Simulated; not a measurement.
**AlH4+ (singlet): wave-function methods side by side at distance Al1–H5 = 5.249 Å, cc-pVDZ**

Aim: climb from Hartree-Fock through coupled cluster and multireference methods for AlH4+ (singlet) at one geometry and basis, and see what each rung misses.

Computed with an electronic-structure code, Gaussian basis. Level: cc-pVDZ, core rule «outside noble gas», up to 5 orbitals frozen.

Plan: UHF; CCSD(T) on RHF; CCSD(T) on UHF; BCCD(T) on RHF; CISD; CCSDT(Q) on RHF; CCSDT(Q) on UHF; CASSCF and MRCISD+Q, 2 electrons in 2 orbitals; CASSCF and NEVPT2, 2 electrons in 2 orbitals; Full CI.

47 further runs of the same task are left out: 33 for a known fault of the program, 9 that didn't finish, 5 set aside as unsound or not needed.

### 1 The system

The geometry derives from a PBE0/def2-TZVP stationary point (not a proven minimum). One bond is set to the value named and the two fragments are kept rigid.

5 atoms, charge 1, spin multiplicity 1.

Atoms are counted from 1 here; the program's logs count them from 0.

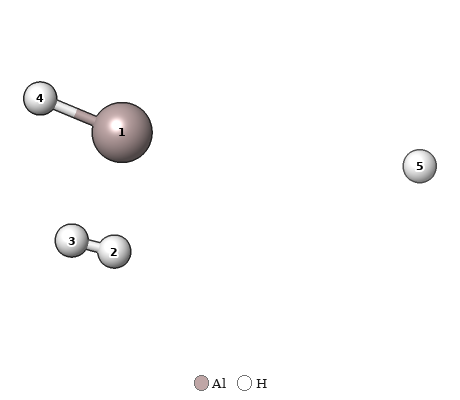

The structure; aluminium light grey, hydrogen white; atoms are numbered from 1 in the order of the file.

In the tables R marks a restricted determinant and U an unrestricted one; 'pair' is the active space of 2 electrons in 2 orbitals; energies count from the table's Hartree-Fock row.

### 2 UHF

Contents of in.yaml:

```yaml
crystal:
  periodic: [false, false, false]
  atoms:
    - {symbol: Al, position_ang: [0.000000, 0.118981, -0.101886]}
    - {symbol: H, position_ang: [0.000000, -0.265812, 1.939164]}
    - {symbol: H, position_ang: [-0.000001, 0.503774, 1.939164]}
    - {symbol: H, position_ang: [-0.000002, 1.655916, -0.318037]}
    - {symbol: H, position_ang: [0.000007, -5.078867, -0.832903]}
basis:
  gaussian: {orbitals: cc-pVDZ}
total_charge: 1
magnetization: {spin_polarized: true, initial_magnetization: 0}
hamiltonian: {xc: hf}
output: {orbitals: {seedname: orbitals}}
```

The run is started by

```sh
$ dft run in.yaml --threads 1 --pin off --events-out ev --progress --plain --max-ram 2393MiB
```

What it wrote:

```text
Functional definition: HF
  name "HF"
  cite "Fock, Z. Phys. 61, 126 (1930) doi:10.1007/BF01340294"
  parent pbe
  exchange = exact_x
  correlation = 0
350 factors; integrals over basis functions are off by at most 1.6e-3 eV
mean field evaluation 1: about -6627.1937 eV, gradient 6.9e0 eV
mean field evaluation 2: about -6627.1954 eV, gradient 6.9e0 eV
mean field evaluation 4: about -6622.3165 eV, gradient 1.4e1 eV
mean field evaluation 8: about -6630.1566 eV, gradient 1.4e0 eV
mean field evaluation 16: about -6634.5806 eV, gradient 1.4e0 eV
mean field evaluation 32: about -6634.1473 eV, gradient 5.1e0 eV
mean field -6634.63134839 eV, -243.8182049386 hartree, gradient 1.6e-5 eV, S^2 1.010466; 2 other end points of the search recorded, 0 dependent functions left out
reference -6634.63134839 eV, -243.8182049386 hartree; 8, 8 occupied and 30, 30 virtual orbitals, 350 factors
Total energy: -6634.63134839 eV, -243.8182049386 hartree
```

Wall time 0.24 s (1 thread of Arm Neoverse V2, shared host).

From the report: ⟨S²⟩ of the determinant 1.010 (pure singlet: 0.00). The determinant is far from a pure spin state, so its energy mixes those of several spin states (harmless only where they are near-degenerate, as at dissociation).

The unrestricted solution breaks the spin symmetry, so the restricted determinant is unstable here.

### 3 CCSD(T) on RHF

Edit in.yaml of step 2 so:

```diff
@@ -11,4 +11,3 @@
 total_charge: 1
-magnetization: {spin_polarized: true, initial_magnetization: 0}
-hamiltonian: {xc: hf}
-output: {orbitals: {seedname: orbitals}}
+magnetization: {spin_polarized: false}
+correlation: {method: ccsd_t, electrons: outside_noble_gas}
```

Same command.

What it wrote, shortened:

```text
Functional definition: HF
  name "HF"
  cite "Fock, Z. Phys. 61, 126 (1930) doi:10.1007/BF01340294"
  parent pbe
[...]
350 factors; integrals over basis functions are off by at most 1.6e-3 eV
[...]
mean field -6630.19292904 eV, -243.6550960362 hartree, gradient 6.1e-7 eV, S^2 0.000000; 7 other end points of the search recorded, 0 dependent functions left out; unrestricted orbitals would lower it
determinant -6630.19292904 eV, -243.6550960362 hartree, with singles and doubles -6635.52112946 eV, -243.8509037899 hartree
determinant -6629.85635216 eV, -243.6427270637 hartree, with singles and doubles -6635.37794921 eV, -243.8456420129 hartree
determinant -6627.94554729 eV, -243.5725062800 hartree, with no singles and doubles
determinant -6621.76691187 eV, -243.3454456164 hartree, with no singles and doubles
determinant -6630.19292904 eV, -243.6550960362 hartree, with singles and doubles -6636.52045667 eV, -243.8876283873 hartree
determinant -6629.85635216 eV, -243.6427270637 hartree, with singles and doubles -6636.51075371 eV, -243.8872718103 hartree
[...]
unrestricted determinant -6634.63134839 eV, -243.8182049386 hartree, S^2 1.0105
5 core orbitals not correlated: weight in the atoms' cores, before any rotation towards them, 1.000 or more for the frozen orbitals, at most 0.000 for the correlated occupied ones
reference -6630.19292904 eV, -243.6550960362 hartree; 3, 3 occupied and 30, 30 virtual orbitals, 350 factors
second order -4.93671720 eV of doubles, -0.00000000 eV of singles
cycle   1  -3.44936184 eV  change    -1.1e0 eV  update   1.6e-1
[...]
cycle  23  -6.32753153 eV  change   -5.5e-7 eV  update   9.5e-8
perturbative correction -0.40349837 eV, -0.0148282918 hartree
WARN: these amplitudes may be one of several solutions (largest doubles amplitude 1.00, level shift 9.38 eV)
Total energy: -6636.92395895 eV, -243.9024568229 hartree
```

Run time: 0.9 s. Hardware: 1 thread of Arm Neoverse V2, shared host.

From the report: correlation -6.7310 eV; T1 0.122; largest double amplitude 1.00. The report flags that the cluster equations may have other roots.

### 4 CCSD(T) on UHF

Edit in.yaml of step 3 so:

```diff
@@ -11,3 +11,3 @@
 total_charge: 1
-magnetization: {spin_polarized: false}
+magnetization: {spin_polarized: true, initial_magnetization: 0}
 correlation: {method: ccsd_t, electrons: outside_noble_gas}
```

Same command.

What it wrote, shortened:

```text
Functional definition: HF
  name "HF"
  cite "Fock, Z. Phys. 61, 126 (1930) doi:10.1007/BF01340294"
  parent pbe
[...]
350 factors; integrals over basis functions are off by at most 1.6e-3 eV
[...]
mean field -6634.63134839 eV, -243.8182049386 hartree, gradient 1.5e-6 eV, S^2 1.010466; 7 other end points of the search recorded, 0 dependent functions left out
determinant -6634.63134839 eV, -243.8182049386 hartree, with singles and doubles -6636.76836418 eV, -243.8967388206 hartree
determinant -6631.52530009 eV, -243.7040597690 hartree, with singles and doubles -6633.69412253 eV, -243.7837625237 hartree
determinant -6630.19292904 eV, -243.6550960362 hartree, with singles and doubles -6635.60776753 eV, -243.8540876802 hartree
5 core orbitals not correlated: weight in the atoms' cores, before any rotation towards them, 1.000 or more for the frozen orbitals, at most 0.000 for the correlated occupied ones
reference -6634.63134839 eV, -243.8182049386 hartree; 3, 3 occupied and 30, 30 virtual orbitals, 350 factors
second order -1.56418929 eV of doubles, -0.00000000 eV of singles
cycle   1  -2.10349890 eV  change   -1.1e-1 eV  update   1.6e-2
[...]
cycle  13  -2.10976440 eV  change   -3.3e-7 eV  update   7.0e-6
perturbative correction -0.02173503 eV, -0.0007987477 hartree
Total energy: -6636.76284782 eV, -243.8965360978 hartree
```

Wall time 1.2 s (1 thread of Arm Neoverse V2, shared host).

From the report: ⟨S²⟩ of the determinant 1.010 (pure singlet: 0.00); correlation -2.1315 eV; T1 0.014; largest double amplitude 0.04. The determinant is far from a pure spin state, so its energy mixes those of several spin states (harmless only where they are near-degenerate, as at dissociation).

### 5 BCCD(T) on RHF

Edit in.yaml of step 4 so:

```diff
@@ -11,3 +11,3 @@
 total_charge: 1
-magnetization: {spin_polarized: true, initial_magnetization: 0}
-correlation: {method: ccsd_t, electrons: outside_noble_gas}
+magnetization: {spin_polarized: false}
+correlation: {method: bccd_t, electrons: outside_noble_gas}
```

The command is unchanged.

What it wrote, shortened:

```text
Functional definition: HF
  name "HF"
  cite "Fock, Z. Phys. 61, 126 (1930) doi:10.1007/BF01340294"
  parent pbe
[...]
350 factors; integrals over basis functions are off by at most 1.6e-3 eV
[...]
mean field -6630.19292904 eV, -243.6550960362 hartree, gradient 6.1e-7 eV, S^2 0.000000; 7 other end points of the search recorded, 0 dependent functions left out; unrestricted orbitals would lower it
determinant -6630.19292904 eV, -243.6550960362 hartree, with singles and doubles -6635.52112946 eV, -243.8509037899 hartree
determinant -6629.85635216 eV, -243.6427270637 hartree, with singles and doubles -6635.37794921 eV, -243.8456420129 hartree
determinant -6627.94554729 eV, -243.5725062800 hartree, with no singles and doubles
determinant -6621.76691187 eV, -243.3454456164 hartree, with no singles and doubles
determinant -6630.19292904 eV, -243.6550960362 hartree, with singles and doubles -6636.52045667 eV, -243.8876283873 hartree
determinant -6629.85635216 eV, -243.6427270637 hartree, with singles and doubles -6636.51075371 eV, -243.8872718103 hartree
[...]
unrestricted determinant -6634.63134839 eV, -243.8182049386 hartree, S^2 1.0105
5 core orbitals not correlated: weight in the atoms' cores, before any rotation towards them, 1.000 or more for the frozen orbitals, at most 0.000 for the correlated occupied ones
reference -6630.19292904 eV, -243.6550960362 hartree; 3, 3 occupied and 30, 30 virtual orbitals, 350 factors
second order -4.93671720 eV of doubles, -0.00000000 eV of singles
cycle   1  -6.81579566 eV  change   -4.9e-1 eV  update   2.5e-1
[...]
cycle  17  -6.32798819 eV  change   -3.7e-6 eV  update   5.7e-7
perturbative correction -0.34969705 eV, -0.0128511297 hartree
WARN: these amplitudes may be one of several solutions (largest doubles amplitude 0.91, level shift 9.38 eV)
Total energy: -6636.87061429 eV, -243.9004964425 hartree
```

Run time: 1.2 s. Hardware: 1 thread of Arm Neoverse V2, shared host.

From the report: correlation -6.6777 eV; largest double amplitude 0.91. The report flags that the cluster equations may have other roots.

### 6 CISD

Edit in.yaml of step 5 so:

```diff
@@ -11,3 +11,2 @@
 total_charge: 1
-magnetization: {spin_polarized: false}
-correlation: {method: bccd_t, electrons: outside_noble_gas}
+correlation: {active_space: {ras: {orbitals: [3, 0, 30], electrons: 6, max_holes: 2, max_particles: 2}, fixed_orbitals: true}}
```

Same command.

What it wrote:

```text
Functional definition: HF
  name "HF"
  cite "Fock, Z. Phys. 61, 126 (1930) doi:10.1007/BF01340294"
  parent pbe
  exchange = exact_x
  correlation = 0
350 factors; integrals over basis functions are off by at most 1.6e-3 eV
mean field evaluation 1: about -6627.1937 eV, gradient 9.8e0 eV
mean field evaluation 2: about -6627.1954 eV, gradient 9.8e0 eV
mean field evaluation 4: about -6622.3165 eV, gradient 2.0e1 eV
mean field evaluation 8: about -6630.1933 eV, gradient 4.4e-3 eV
mean field evaluation 16: about -6629.8568 eV, gradient 9.9e-2 eV
mean field evaluation 32: about -6621.7669 eV, gradient 3.5e-3 eV
mean field -6630.19292904 eV, -243.6550960362 hartree, gradient 6.1e-7 eV, S^2 0.000000; 5 other end points of the search recorded, 0 dependent functions left out
reference -6630.19292904 eV, -243.6550960362 hartree; 8, 8 occupied and 30, 30 virtual orbitals, 350 factors
state -6635.64975303 eV, -243.8556306187 hartree
Total energy: -6635.64975303 eV, -243.8556306187 hartree
```

Run time: 0.51 s. Hardware: 1 thread of Arm Neoverse V2, shared host.

From the report: 6,619 determinants.

### 7 CCSDT(Q) on RHF

Edit in.yaml of step 6 so:

```diff
@@ -11,2 +11,3 @@
 total_charge: 1
-correlation: {active_space: {ras: {orbitals: [3, 0, 30], electrons: 6, max_holes: 2, max_particles: 2}, fixed_orbitals: true}}
+magnetization: {spin_polarized: false}
+correlation: {method: ccsdt_q, electrons: outside_noble_gas}
```

Launched as before.

What it wrote, shortened:

```text
Functional definition: HF
  name "HF"
  cite "Fock, Z. Phys. 61, 126 (1930) doi:10.1007/BF01340294"
  parent pbe
[...]
667 factors; integrals over basis functions are off by at most 2.2e-7 eV
[...]
mean field -6630.19290572 eV, -243.6550951792 hartree, gradient 2.8e-6 eV, S^2 0.000000; 7 other end points of the search recorded, 0 dependent functions left out; unrestricted orbitals would lower it
determinant -6630.19290572 eV, -243.6550951792 hartree, with singles and doubles -6635.52112411 eV, -243.8509035933 hartree
determinant -6629.85632811 eV, -243.6427261801 hartree, with singles and doubles -6635.37795586 eV, -243.8456422573 hartree
determinant -6627.94556252 eV, -243.5725068398 hartree, with no singles and doubles
determinant -6621.76694731 eV, -243.3454469190 hartree, with no singles and doubles
determinant -6630.19290572 eV, -243.6550951792 hartree, with singles and doubles -6636.52046095 eV, -243.8876285447 hartree
determinant -6629.85632811 eV, -243.6427261801 hartree, with singles and doubles -6636.51075510 eV, -243.8872718612 hartree
[...]
unrestricted determinant -6634.63136434 eV, -243.8182055247 hartree, S^2 1.0105
5 core orbitals not correlated: weight in the atoms' cores, before any rotation towards them, 1.000 or more for the frozen orbitals, at most 0.000 for the correlated occupied ones
reference -6630.19290572 eV, -243.6550951792 hartree; 3, 3 occupied and 30, 30 virtual orbitals, 667 factors
second order -4.93689759 eV of doubles, -0.00000000 eV of singles
cycle   1  -3.44939357 eV  change    -1.1e0 eV  update   1.6e-1
[...]
cycle  27  -6.57916486 eV  change    1.0e-7 eV  update   2.8e-8
perturbative correction 0.00219947 eV, 0.0000808289 hartree
WARN: these amplitudes may be one of several solutions (largest doubles amplitude 1.06, level shift 9.38 eV)
Total energy: -6636.76987112 eV, -243.8967941995 hartree
```

Wall time 3.2 s (1 thread of Arm Neoverse V2, shared host).

From the report: correlation -6.5770 eV; T1 0.130; largest double amplitude 1.06. The report flags that the cluster equations may have other roots.

[end of part 1 of 2]
